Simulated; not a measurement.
# The band structure of PbO₂

A single layer of PbO₂ with a hexagonal cell, 2.1 Å from its lowest to its highest nuclei; a = 3.413 Å in the plane. The bands below were calculated with the PBE functional (a plane-wave cutoff of 420 eV and 8 × 8 × 1 k-points). Zero is the top of the valence band.

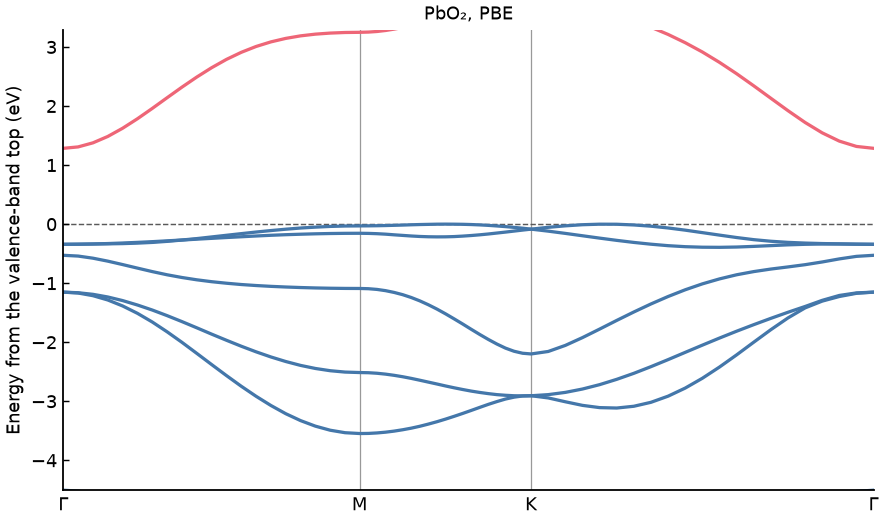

On the lines shown, the highest filled state is between K and M (about 50 % of the way from K), the lowest empty one at Γ. That makes an indirect gap of 1.28 eV. Vertical transitions start at 1.63 eV, at Γ. Another maximum, between K and Γ (about 20 % of the way from K), lies only 1 meV lower. The top valence bands (5 of them) reach down to −3.5 eV. PBE as a rule gives too small a gap, so the measured one is probably larger. Spin–orbit coupling is left out.

Cost of the run (SCF and bands, PBE, PbO2, 3 atoms, k-mesh 8×8×1, cutoff 420 eV): 1.6 s of wall time on 4 threads of Intel Xeon Platinum 8375C at 2.90GHz (Ice Lake), shared host.
